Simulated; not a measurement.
# AsH₄− (quintet): wave-function methods side by side, aug-cc-pVDZ, part 2 of 2

Gaussian basis; aug-cc-pVDZ, core rule «outside noble gas», up to 14 orbitals frozen. The steps go on from the part before.

### Step 7. CCSDT(Q) on ROHF

The input, in.yaml:

```yaml
crystal:
  periodic: [false, false, false]
  atoms:
    - {symbol: As, position_ang: [0.000000, 0.000000, 0.000000]}
    - {symbol: H, position_ang: [0.270354, 0.980803, 1.322816]}
    - {symbol: H, position_ang: [-0.957546, -1.069929, 0.850450]}
    - {symbol: H, position_ang: [0.157024, 1.248386, -1.096259]}
    - {symbol: H, position_ang: [0.530168, -1.159260, -1.077008]}
basis:
  gaussian: {orbitals: aug-cc-pVDZ}
total_charge: -1
magnetization: {spin_polarized: false, initial_magnetization: 4}
correlation: {method: ccsdt_q, electrons: outside_noble_gas}
```

Started as:

```sh
$ dft run in.yaml --threads 1 --pin off --events-out ev --progress --plain --max-ram 2393MiB
```

What it wrote, cut to the lines that bear on the results:

```text
Functional definition: HF
  name "HF"
  cite "Fock, Z. Phys. 61, 126 (1930) doi:10.1007/BF01340294"
  parent pbe
[...]
1261 factors; integrals over basis functions are off by at most 2.3e-7 eV
[...]
a density is far from that of the atoms, so the factors are made again for it
1318 factors; integrals over basis functions are off by at most 2.2e-7 eV
[...]
mean field -60848.45967697 eV, -2236.1396485615 hartree, gradient 1.7e-6 eV, S^2 6.000000; 29 other end points of the search recorded, 0 dependent functions left out
[...]
determinant -60848.45967697 eV, -2236.1396485615 hartree, with singles and doubles -60853.78529533 eV, -2236.3353614261 hartree
determinant -60848.44514417 eV, -2236.1391144909 hartree, with singles and doubles -60853.79662569 eV, -2236.3357778093 hartree
[...]
determinant -60848.45967697 eV, -2236.1396485615 hartree, with singles and doubles -60853.76255236 eV, -2236.3345256375 hartree
determinant -60848.44514417 eV, -2236.1391144909 hartree, with singles and doubles -60853.76398629 eV, -2236.3345783334 hartree
determinant -60848.30515131 eV, -2236.1339698482 hartree, with singles and doubles -60853.69685600 eV, -2236.3321113408 hartree
[...]
14 core orbitals not correlated: weight in the atoms' cores, before any rotation towards them, 1.000 or more for the frozen orbitals, at most 0.000 for the correlated occupied ones
reference -60848.44514417 eV, -2236.1391144909 hartree; 7, 3 occupied and 51, 55 virtual orbitals, 1318 factors
second order -4.31033007 eV of doubles, -0.23846622 eV of singles
cycle   1  -5.07306817 eV  change   -5.1e-1 eV  update   8.5e-2
[...]
cycle  17  -5.57248215 eV  change   -7.9e-7 eV  update   7.5e-7
perturbative correction -0.01309901 eV, -0.0004813799 hartree
Total energy: -60854.03072534 eV, -2236.3443808127 hartree
```

Run time: 4.5 min. Hardware: 1 thread of Arm Neoverse V1, shared host; peak memory 0.97 GiB.

From the report: correlation -5.5856 eV; T1 0.027; largest double amplitude 0.08.

### Step 8. CCSDT(Q) on UHF

in.yaml: that of step 7 with these lines changed.

```diff
@@ -11,3 +11,3 @@
 total_charge: -1
-magnetization: {spin_polarized: false, initial_magnetization: 4}
+magnetization: {spin_polarized: true, initial_magnetization: 4}
 correlation: {method: ccsdt_q, electrons: outside_noble_gas}
```

Same command.

What it wrote, cut to the lines that bear on the results:

```text
Functional definition: HF
  name "HF"
  cite "Fock, Z. Phys. 61, 126 (1930) doi:10.1007/BF01340294"
  parent pbe
[...]
1261 factors; integrals over basis functions are off by at most 2.3e-7 eV
[...]
a density is far from that of the atoms, so the factors are made again for it
1327 factors; integrals over basis functions are off by at most 1.7e-7 eV
[...]
mean field -60849.04980020 eV, -2236.1613351901 hartree, gradient 7.6e-6 eV, S^2 6.109931; 29 other end points of the search recorded, 0 dependent functions left out
determinant -60849.04980020 eV, -2236.1613351901 hartree, with singles and doubles -60853.76320867 eV, -2236.3345497566 hartree
determinant -60848.99681774 eV, -2236.1593881207 hartree, with singles and doubles -60853.72422283 eV, -2236.3331170534 hartree
determinant -60848.97451645 eV, -2236.1585685634 hartree, with singles and doubles -60853.79049749 eV, -2236.3355526021 hartree
[...]
determinant -60849.04980020 eV, -2236.1613351901 hartree, with singles and doubles -60853.77640624 eV, -2236.3350347584 hartree
determinant -60848.99681774 eV, -2236.1593881207 hartree, with singles and doubles -60853.71139188 eV, -2236.3326455244 hartree
determinant -60848.97451645 eV, -2236.1585685634 hartree, with singles and doubles -60853.77757610 eV, -2236.3350777498 hartree
14 core orbitals not correlated: weight in the atoms' cores, before any rotation towards them, 1.000 or more for the frozen orbitals, at most 0.000 for the correlated occupied ones
reference -60848.97451645 eV, -2236.1585685634 hartree; 7, 3 occupied and 51, 55 virtual orbitals, 1327 factors
second order -3.81995889 eV of doubles, -0.00000000 eV of singles
cycle   1  -4.41343958 eV  change   -6.0e-1 eV  update   9.3e-2
[...]
cycle  18  -5.04737711 eV  change   -8.0e-7 eV  update   6.4e-7
perturbative correction -0.01225083 eV, -0.0004502096 hartree
WARN: these amplitudes may be one of several solutions (largest doubles amplitude 0.08, level shift 0.04 eV)
Total energy: -60854.03414439 eV, -2236.3445064606 hartree
```

Wall time 3.8 min (1 thread of Arm Neoverse V1, shared host); peak memory 0.8 GiB.

From the report: ⟨S²⟩ of the determinant 6.094 (pure quintet: 6.00); correlation -5.0596 eV; T1 0.035; largest double amplitude 0.08. The report flags that the cluster equations may have other roots.

### Step 9. CASSCF and MRCISD+Q, 10 electrons in 8 orbitals

in.yaml: that of step 8 with these lines changed.

```diff
@@ -11,3 +11,3 @@
 total_charge: -1
-magnetization: {spin_polarized: true, initial_magnetization: 4}
-correlation: {method: ccsdt_q, electrons: outside_noble_gas}
+magnetization: {spin_polarized: false, initial_magnetization: 4}
+correlation: {method: fic_mrcisd_q, electrons: outside_noble_gas, active_space: {window: {electrons: 10, orbitals: 8}, shells: [{species: As, l: s, shell: 4}, {species: As, l: p, shell: 4}, {species: H, l: s, shell: 1}]}}
```

Same command.

What it wrote, cut to the lines that bear on the results:

```text
Functional definition: HF
  name "HF"
  cite "Fock, Z. Phys. 61, 126 (1930) doi:10.1007/BF01340294"
  parent pbe
[...]
1261 factors; integrals over basis functions are off by at most 2.3e-7 eV
[...]
a density is far from that of the atoms, so the factors are made again for it
1318 factors; integrals over basis functions are off by at most 2.2e-7 eV
[...]
mean field -60848.45967697 eV, -2236.1396485615 hartree, gradient 8.7e-6 eV, S^2 6.000000; 18 other end points of the search recorded, 0 dependent functions left out
reference -60848.45967697 eV, -2236.1396485615 hartree; 21, 17 occupied and 51, 55 virtual orbitals, 1318 factors
state -60849.36846089 eV, -2236.1730457542 hartree
contracted CI cycle   1: correlation 0.00000000 eV, 0.0000000000 hartree, residual 1.48e1 eV
contracted CI cycle   2: correlation -3.94736775 eV, -0.1450630892 hartree, residual 2.93e0 eV
contracted CI cycle   3: correlation -4.13324706 eV, -0.1518940279 hartree, residual 6.91e-1 eV
contracted CI cycle   4: correlation -4.14318329 eV, -0.1522591776 hartree, residual 1.88e-1 eV
contracted CI cycle   5: correlation -4.14396959 eV, -0.1522880735 hartree, residual 5.39e-2 eV
contracted CI cycle   6: correlation -4.14403394 eV, -0.1522904384 hartree, residual 1.69e-2 eV
contracted CI cycle   7: correlation -4.14404043 eV, -0.1522906767 hartree, residual 5.77e-3 eV
contracted CI cycle   8: correlation -4.14404122 eV, -0.1522907059 hartree, residual 1.93e-3 eV
contracted CI cycle   9: correlation -4.14404131 eV, -0.1522907092 hartree, residual 6.39e-4 eV
state -60849.36846089 eV, -2236.1730457542 hartree; corrected -60853.93563210 eV, -2236.3408862007 hartree
Total energy: -60853.93563210 eV, -2236.3408862007 hartree
Checks for a lower state left out: starts, orbital_swaps
```

Run time: 38 s. Hardware: 1 thread of Arm Neoverse V1, shared host; peak memory 0.3 GiB.

From the report: 216 determinants; active occupations 2.00, 2.00, 1.94, 1.02, 1.00, 1.00, 0.98, 0.06.

### Step 10. CASSCF and NEVPT2, 10 electrons in 8 orbitals

in.yaml: that of step 9 with these lines changed.

```diff
@@ -12,2 +12,2 @@
 magnetization: {spin_polarized: false, initial_magnetization: 4}
-correlation: {method: fic_mrcisd_q, electrons: outside_noble_gas, active_space: {window: {electrons: 10, orbitals: 8}, shells: [{species: As, l: s, shell: 4}, {species: As, l: p, shell: 4}, {species: H, l: s, shell: 1}]}}
+correlation: {method: sc_nevpt2, electrons: outside_noble_gas, active_space: {window: {electrons: 10, orbitals: 8}, shells: [{species: As, l: s, shell: 4}, {species: As, l: p, shell: 4}, {species: H, l: s, shell: 1}]}}
```

Same command.

What it wrote, cut to the lines that bear on the results:

```text
Functional definition: HF
  name "HF"
  cite "Fock, Z. Phys. 61, 126 (1930) doi:10.1007/BF01340294"
  parent pbe
[...]
1261 factors; integrals over basis functions are off by at most 2.3e-7 eV
[...]
a density is far from that of the atoms, so the factors are made again for it
1318 factors; integrals over basis functions are off by at most 2.2e-7 eV
[...]
mean field -60848.45967697 eV, -2236.1396485615 hartree, gradient 8.7e-6 eV, S^2 6.000000; 18 other end points of the search recorded, 0 dependent functions left out
reference -60848.45967697 eV, -2236.1396485615 hartree; 21, 17 occupied and 51, 55 virtual orbitals, 1318 factors
state -60849.36846089 eV, -2236.1730457542 hartree
state -60849.36846089 eV, -2236.1730457542 hartree; corrected -60852.77071177 eV, -2236.2980761682 hartree
Total energy: -60852.77071177 eV, -2236.2980761682 hartree
Checks for a lower state left out: starts, orbital_swaps
```

Wall time 37 s (1 thread of Arm Neoverse V1, shared host).

From the report: 216 determinants; active occupations 2.00, 2.00, 1.94, 1.02, 1.00, 1.00, 0.98, 0.06.

### Step 11. Natural occupations

Natural occupations of the CASSCF valence state about the gap (report; correlated orbitals 2 to 8): 1.997, 1.944, 1.020, 1.000, 1.000, 0.982, 0.058. The count of effectively unpaired electrons, Σ n²(2 − n)², is 4.02; a single determinant of this spin has 4.

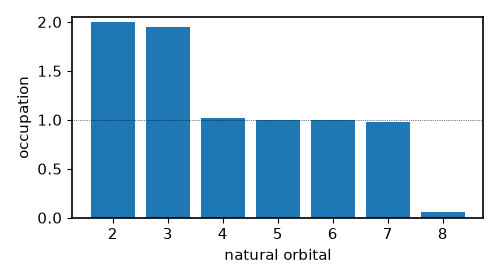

Natural occupations of the CASSCF valence state.

### Step 12. All levels against the top one

The yardstick is RCCSDT(Q), where the cluster series has nearly closed. Rows without a time are mean-field rows or come out of runs for another level: lower rungs of the coupled-cluster runs, CASSCF and MRCISD of the multireference runs, or the Hartree-Fock search. The times of RCCSD(T), UCCSD(T) include forces.

Differences are taken before rounding.

```csv
method,energy from the lowest ROHF (meV),from RCCSDT(Q) (meV),time
ROHF,0.0,+5571.1,
UHF,-590.1,+4981.0,11 s
RMP2,-4534.3,+1036.9,
UMP2,-4334.8,+1236.3,
CISD,-4984.4,+586.7,74 s
RCCSD,-5304.3,+266.8,
UCCSD,-5317.9,+253.2,
RCCSD(T),-5518.8,+52.3,2.8 min
UCCSD(T),-5518.3,+52.8,2.1 min
BCCD(T),-5517.1,+54.0,2.6 min
RCCSDT,-5558.0,+13.1,
UCCSDT,-5562.3,+8.8,
RCCSDT(Q),-5571.1,0,4.5 min
UCCSDT(Q),-5574.5,-3.4,3.8 min
CASSCF valence,-908.8,+4662.3,
NEVPT2 valence,-4311.1,+1260.0,37 s
MRCISD valence,-5052.9,+518.2,
MRCISD+Q valence,-5476.0,+95.1,38 s
```

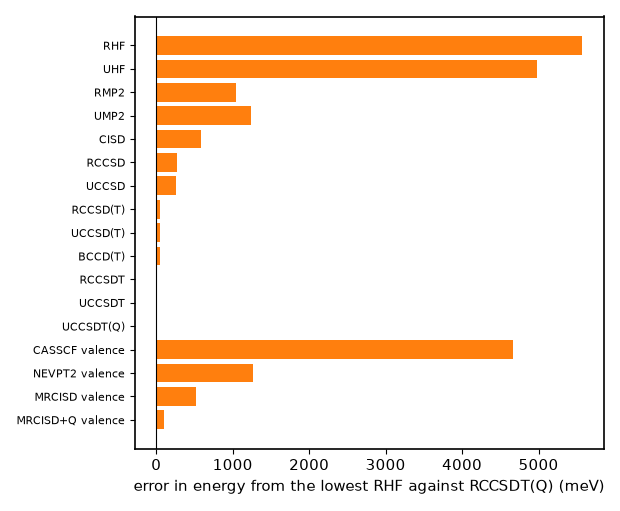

Deviations from RCCSDT(Q), method by method.

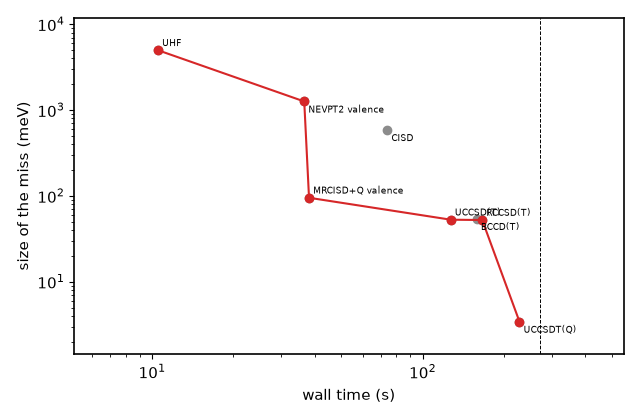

Accuracy for the time spent; red marks the levels that beat every quicker one drawn (of those quicker than the yardstick), and the dashed line is the time of RCCSDT(Q). Times are from a shared host.

The ROHF row is the lowest such solution found; the determinant under the restricted MP2 and coupled-cluster rows lies 0.01 eV higher.

The program flags UCCSD(T), UCCSDT(Q) as in doubt (see the logs), so those rows may rest on another solution.

### Step 13. Results

This closing draws on all 2 parts.

| quantity | value |
| --- | --- |
| RCCSDT(Q) from the ROHF energy | -5.5711 eV |
| RMP2 from RCCSDT(Q) | +1036.9 meV |
| UMP2 from RCCSDT(Q) | +1236.3 meV |
| RCCSD from RCCSDT(Q) | +266.8 meV |
| RCCSD(T) from RCCSDT(Q) | +52.3 meV |
| UCCSD(T) from RCCSDT(Q) | +52.8 meV |
| UCCSDT(Q) from RCCSDT(Q) | -3.4 meV |
| NEVPT2 valence from RCCSDT(Q) | +1260.0 meV |
| MRCISD+Q valence from RCCSDT(Q) | +95.1 meV |
| levels within 1 kcal/mol (43 meV) | RCCSDT, UCCSDT, UCCSDT(Q) |
| T1 diagnostic | 0.027 |
| effectively unpaired electrons | 4.02 |

In words: RCCSD(T) misses by +52.3 meV, 0.9 % of the correlation energy. One determinant dominates. Of the multireference levels listed MRCISD+Q valence comes nearest in total energy (+95.1 meV), which doesn't show that its space is the better one. Coupled cluster took another determinant than the lowest Hartree-Fock one. These misses are within one basis, not against nature; the frozen cores of restricted and unrestricted runs differ, which can shift their rows. The highest orbital lies above zero: the basis alone holds the extra electron.

With open shells the CI space here admits some higher excitations, so it is larger than plain CISD.

UCCSDT(Q) reaches 3.4 meV from the reference in 3.8 min, where RCCSDT(Q) took 4.5 min; the quickest level in the cost chart, UHF, takes 11 s and misses by 4981.0 meV.
